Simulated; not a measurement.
## Run report: WS2, single-point calculation

System: WS2 (P6₃/mmc, 6 atoms in the cell).
Method: DFT, PBE, dispersion d3bj, plane waves, PAW, no spin polarisation.

The structure derives from a Materials Project entry. Figures and captions count atoms from 1; the log counts them from 0 in places.

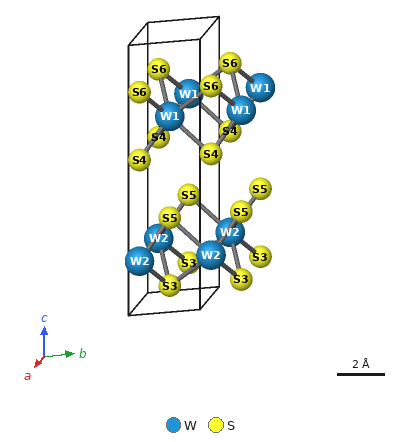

*The structure (ball-and-stick view of the cell of the calculation, repeated 2 × 2 × 1, seen slightly off an axis; atoms are numbered from 1 in the order of the input).*

Input
```yaml
crystal:
  lattice:
    - [3.2172414647, 0.0, 0.0]
    - [-1.6086207324, 2.7862128386, 0.0]
    - [0.0, 0.0, 12.3883841039]
  atoms:
    - { symbol: W, position: [0.3333333333, 0.6666666667, 0.7500023444] }
    - { symbol: W, position: [0.6666666667, 0.3333333333, 0.2499976556] }
    - { symbol: S, position: [0.3333333333, 0.6666666667, 0.1244124366] }
    - { symbol: S, position: [0.6666666667, 0.3333333333, 0.6244168979] }
    - { symbol: S, position: [0.3333333333, 0.6666666667, 0.3755831021] }
    - { symbol: S, position: [0.6666666667, 0.3333333333, 0.8755875634] }
basis:
  ecutwfc: 420
kpoints:
  mp_grid: { grid: [12, 12, 4] }
hamiltonian:
  xc: pbe
  dispersion: d3bj
scf:
  occupations: { method: methfessel_paxton, width: 0.001 }
  algorithm: direct_min
output:
  forces: true
  eigenvalues: true
  stress: true
```

Machine: 1 thread of Arm Neoverse V1, 24 GiB of memory available, shared host.

Launch command:
```bash
dft run input.yaml --threads 1 --pin off --max-ram 2560MiB --backend cpu --events-out ev --progress --plain --runs-dir out
```

The program's output
```
Warning: the atoms were moved onto the symmetric positions of the space group found under crystal.symmetry.tolerance 1.0e-5 (fractional; no operation is sought that the atoms, as they stand in a round, miss by more than twice it, and no atom is moved by as much as it), and the run uses the moved positions. Before a round's move an operation carried an atom to 5.81e-5 Å from where it should land, the largest such distance. Atom 0 (counting from 0) moved farthest, by 2.90e-5 Å; the longest move in fractions of the cell, of whichever atom, is 0.23 of the tolerance, in 1 round. To run the atoms as typed, lower crystal.symmetry.tolerance until the operations that they miss are no longer found, or set crystal.symmetry.detect: false (a key that needs symmetry detection or time reversal refuses this as the deck is read). The positions used, in the order of the run's atom list: position: [0.3333333333333333, 0.6666666666666666, 0.75]; position: [0.6666666666666666, 0.3333333333333333, 0.25]; position: [0.3333333333333333, 0.6666666666666666, 0.12441466725000001]; position: [0.6666666666666666, 0.3333333333333333, 0.62441466725]; position: [0.3333333333333333, 0.6666666666666666, 0.37558533275]; position: [0.6666666666666666, 0.3333333333333333, 0.8755853327500001]; The lattice was moved too: crystal.lattice keeps the space group found at crystal.symmetry.tolerance 1.0e-5 only nearly: the operation that it misses by the most changes a squared length by the fraction 5.60e-11. The run uses the lattice that is a stretch of the typed one, with no rotation, onto the one that keeps every operation to a double's rounding (on a very oblique basis the stretch itself rounds by more); the deck's lattice vector that moved farthest moved by 4.56e-11 Å. To run the lattice as typed, set crystal.symmetry.detect: false, as for the atoms. crystal.lattice made exact, in Å and degrees: [[3.2172414647353014, 2.886741889932705e-11, 0.0], [-1.6086207323926507, 2.7862128385549942, 0.0], [0.0, 0.0, 12.3883841039]]. Pasted over the deck's crystal.lattice, beside positions in fractional coordinates, it runs the same cell (given as lengths and angles, that cell in the form's own orientation, a rigid turn of the misfit's size from the one run here, for which a checkpoint.post_process_only pass over this run's state can be refused: where this run relaxes nothing, give such a pass this deck's own crystal.lattice, as typed; behind a relaxation, as crystal.lattice, the state's own cell, identity.cell in its checkpoint.json), and a matrix so pasted ends this notice, except on a very skew basis of the lattice, where the rounding of the pasted numbers themselves can read as a misfit: the cell is then moved again, and that move is told again. The lattice as run is in this notice's lattice.as_run_ang field (Run.prep()["deck_notices"] in Python, the deck_notice line of an events file, deck_notices of dft run --dry-run=json, or deck_notices in record.json in the deck's checkpoint.write directory).
Engine: dft, aarch64-unknown-linux-gnu
Pseudopotentials: kind: paw
Pseudopotential: W, paw, valence charge 14, recommended cutoff 420 eV (normal), W.paw
Pseudopotential: S, paw, valence charge 6, recommended cutoff 420 eV (normal), S.paw
Functional definition: PBE
  parameter kappa = 0.804
  parameter beta = 0.06672455060314922
  exchange = pbe_x(kappa = kappa, mu = beta*pi^2/3)
  correlation = pbe_c(beta = beta)
Crystal: 6 atoms, lattice volume = 111.048 Å³
Basis set: ecut = 420 eV, 2225 PW (Γ), exchange–correlation on 48×48×180 points (8 copies of the dense FFT grid, shifted against one another)
Bands: 32, of which v1, the nominal top of the filled ones, is band 26 counted from 1 (25 counted from 0)
Symmetry: 24 space group operations
Space group: P63/mmc (ITA 194), of the structure as read, at distance tolerance 4.8e-5 Å
k-points: 57 of 576
Non-local potential: W, projectors of the file, l = 0: 3, l = 1: 2, l = 2: 2, l = 3: 1
Non-local potential: S, projectors of the file, l = 0: 2, l = 1: 2, l = 2: 2
PAW form: soft (Blöchl's): semilocal exchange-correlation on the pseudo side does not see the compensation charge
PAW one-centre angular grid: W, 590 points (default); XC on 64 Gauss nodes
PAW one-centre angular grid: S, 110 points (default); XC on 64 Gauss nodes
Initial density: superposition of atomic densities (neutral atoms: chi_scale 0, normalization atom), corrected by the library's trained network
Initial wavefunctions: pseudopotential atomic-orbital guess
Functional: x = pbe(κ = 0.804, μ = 0.2195149727645171), c = pbe(β = 0.06672455060314922)
SCF iter   1: F=—  HF=-24385.220329 eV  |F-HF|=—  |Δ(HF+E_count)|=         —  Δρ=4.85e-3  dr2=1.19e-2  ethr=1.77e-3  ⟨swp⟩=5.6  Hψ=7602  notcnv=0
preconditioner: auto → Resta (q_TF=auto, 2.404 Å⁻¹)  ε∞=7.5  [insulator: Δε(μ)=0.923 eV  Ē_g=8.265 eV  σ=0.001 eV  W_gap=1.00  n_scr=26 (ndim 8)  ℏωp=21.1 eV  f_vac=0.024  D(μ)=0.00/eV (n_scr^D=0)  ε∞_Penn≈7.5]
SCF iter   2: F=—  HF=-24385.231876 eV  |F-HF|=—  |Δ(HF+E_count)|=   1.15e-2  Δρ=1.04e-3  dr2=2.25e-3  ethr=2.29e-5  ⟨swp⟩=5.3  Hψ=5634  notcnv=0  defer=20
iter 3 solved again at ethr=3.11e-7 eV; its pass at ethr=4.33e-6 eV (dr2=1.62e-4 eV) is discarded
SCF iter   3: F=—  HF=-24385.231533 eV  |F-HF|=—  |Δ(HF+E_count)|=   3.43e-4  Δρ=3.23e-4  dr2=1.80e-4  ethr=3.11e-7  ⟨swp⟩=3.6  Hψ=8571  notcnv=0  defer=22
SCF iter   4: F=—  HF=-24385.231483 eV  |F-HF|=—  |Δ(HF+E_count)|=   4.98e-5  Δρ=1.30e-4  dr2=9.85e-5  ethr=3.11e-7  ⟨swp⟩=4.4  Hψ=4999  notcnv=0  defer=17
SCF iter   5: F=—  HF=-24385.231465 eV  |F-HF|=—  |Δ(HF+E_count)|=   1.83e-5  Δρ=1.36e-5  dr2=3.42e-7  ethr=1.89e-7  ⟨swp⟩=3.6  Hψ=4027  notcnv=0  defer=2
SCF iter   6: F=—  HF=-24385.231465 eV  |F-HF|=—  |Δ(HF+E_count)|=   2.52e-9  Δρ=5.58e-6  dr2=5.62e-8  ethr=6.58e-10  ⟨swp⟩=4.5  Hψ=4610  notcnv=0  defer=4
Mixer restart at iter 6: flushing history
iteration 7: the input's own smearing fills from here on; a Gaussian of 0.001 eV has filled iterations ahead of it
SCF iter   7: F=—  HF=-24385.231465 eV  |F-HF|=—  |Δ(HF+E_count)|=         —  Δρ=1.85e-6  dr2=7.51e-9  ethr=1.08e-10  ⟨swp⟩=3.1  Hψ=4211  notcnv=0  defer=2
SCF iter   8: F=-24385.231465 eV  HF=-24385.231465 eV  |F-HF|=2.07e-9  |Δ(HF+E_count)|=   2.04e-9  S|Δr|=    0.00e0  Δρ=8.17e-7  dr2=2.44e-9  ethr=1.44e-11  ⟨swp⟩=2.9  Hψ=3403  notcnv=0  defer=2
SCF 1 converged in 8 iterations: F = -24385.231465 eV  dr2 = 2.44e-9
  Residual-converged pass: ⟨swp⟩=2.7  Hψ=3375  notcnv=0  max |occ|·‖R‖ = 6.6e-6 eV (tolerance 6.7e-6 eV)  dr2=2.31e-9  dr2_onsite=3.34e-12  max |Δocc| = 0.0e0
  greatest PAW one-centre occupation: 1.000 electrons in one spin orbital (limit 2), on the W atom at site 1 (counted from 0), in its partial waves of l = 0
SCF converged after 8 iterations
Stability not checked: this state was not tested for a lower state beside it, because cold or Methfessel-Paxton smearing, or corrected tetrahedra, fill the levels in a way that the test cannot read (fill_not_monotonic; see scf.lower_state_search)
Free energy (F): -24385.231465 eV
Harris-Foulkes:  -24385.231465 eV  (|F-HF|=2.07e-9)
Internal energy: -24385.231465 eV  (E = F + TS)
E sigma→0 (E₀):  -24385.231465 eV
Fermi energy:    11.601427 eV
Step filling:    the computed levels leave a gap of 0.9366 eV = 936.6 smearing widths at the electron count; against every level under it full and every level over it empty, smearing changes F+E_penalty+E_count by +0.00e0 meV and its σ→0 estimate by +0.00e0 meV
--- Per-component energies (eV) ---
  E_band       = -406.313434
  E_kinetic    = 1329.306694
  E_local      = -3581.694413  (includes V_loc(G=0)·N_el)
  E_nonlocal   = 114.614072
  E_hartree    = 1414.991182
  E_xc         = -923.134977
  E_vxc        = -828.520708  (∫ρ·V_xc dr)
  E_paw        = -19526.076080  (= ΣΔE_a)
  E_vpaw       = -270.003183  (= ΣTr[D̂ρ^β])
  E_aug_tail   = -0.000114  (compensation charges beyond the density's cutoff)
  E_ewald      = -3210.786950
  E_disp       = -2.450878  (pairwise vdW)
  E_smearing   = -0.000000  (= −TS)
  E_closure    = -0.000000  (closes the sum)
  Σ components = -24385.231465   (vs F -24385.231465, Δ=0.00e0)
--- Forces (eV/Å), atoms counted from 1 ---
  atom   1  W     -0.00000000    -0.00000000    -0.00000000
  atom   2  W      0.00000000     0.00000000     0.00000000
  atom   3  S     -0.00000000    -0.00000000    -0.00006289
  atom   4  S      0.00000000     0.00000000    -0.00006289
  atom   5  S     -0.00000000    -0.00000000     0.00006289
  atom   6  S      0.00000000     0.00000000     0.00006289
  max |Σ_I F_I| component: 1.16e-17 eV/Å
--- Stress (GPa, compression-positive) ---
       -5.665304      -0.000000      -0.000000
        0.000000      -5.665304       0.000000
       -0.000000       0.000000      -1.285987
  P = ⅓ Tr σ = -4.2055 GPa (-42.055 kbar)
--- Band table (eV; the first three rows and the last of 57) ---
  k-point 0: bands = ["-63.5775", "-63.5775", "-27.8315", "-27.8314", "-27.7155", "-27.7155", "-27.7155", "-27.7155", "-4.3711", "-4.1725", "-2.8167", "-2.4361", "3.6783", "4.6501", "7.4696", "7.4696", "7.4834", "7.4834", "7.4848", "8.6685", "8.6685", "8.7178", "8.7178", "9.6428", "10.0920", "11.1331", "13.2005", "13.2005", "13.2081", "13.2081", "13.3104", "13.3104"]
  k-point 1: bands = ["-63.5775", "-63.5775", "-27.8314", "-27.8314", "-27.7155", "-27.7155", "-27.7155", "-27.7155", "-4.3463", "-4.2070", "-2.7570", "-2.4891", "3.7945", "4.4678", "7.4716", "7.4716", "7.4813", "7.4813", "7.7551", "8.6757", "8.6757", "8.7105", "8.7105", "9.1172", "10.4816", "11.0675", "13.1986", "13.1986", "13.2013", "13.2013", "13.3405", "13.3405"]
  k-point 2: bands = ["-63.5775", "-63.5775", "-27.8314", "-27.8314", "-27.7155", "-27.7155", "-27.7155", "-27.7155", "-4.2814", "-4.2814", "-2.6199", "-2.6199", "4.1014", "4.1014", "7.4764", "7.4764", "7.4764", "7.4764", "8.3846", "8.3846", "8.6931", "8.6931", "8.6931", "8.6931", "10.8571", "10.8571", "13.1966", "13.1966", "13.1966", "13.1966", "13.4020", "13.4020"]
  k-point 56: bands = ["-63.5614", "-63.5614", "-27.9385", "-27.9385", "-27.9075", "-27.9075", "-27.7698", "-27.7698", "-1.9705", "-1.9705", "-1.7944", "-1.7944", "4.7322", "4.7322", "5.0967", "5.0967", "5.9834", "5.9834", "6.3658", "6.3658", "7.3533", "7.3533", "8.0963", "8.0963", "10.3759", "10.3759", "12.0704", "12.0704", "13.7408", "13.7408", "14.3484", "14.3484"]
```

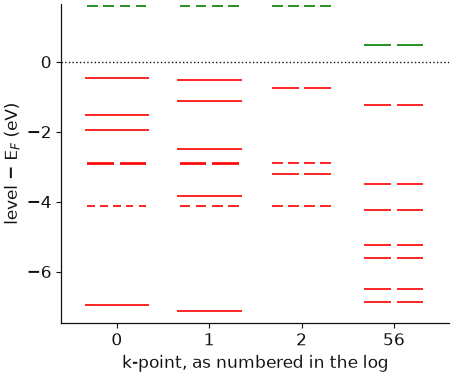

*Kohn–Sham levels near the Fermi level (dotted) at the few k-points that the log prints; levels within 0.02 eV of each other stand side by side.*

Among these points the highest filled and lowest empty levels are 0.94 eV apart, which is the gap on the mesh.

Summary

- outcome: converged
- space group (tolerance 0.01 Å): P6₃/mmc (194)
- electrons treated: 52
- free energy: −24385.2315 eV
- Fermi energy: 11.601 eV
- gap on the k-point mesh: 0.94 eV
- pressure: −4.21 GPa
- largest force (length of the vector): under 0.001 eV/Å
- wall time: 46 s
- peak memory: 0.68 GiB

Settings chosen away from the usual ones: scf.algorithm set to direct_min; scf.occupations.method set to methfessel_paxton (from gaussian); scf.occupations.width set to 0.001 (from 0.02). The program warns: the structure was made exactly symmetric. Spin–orbit coupling is left out, which matters for W.
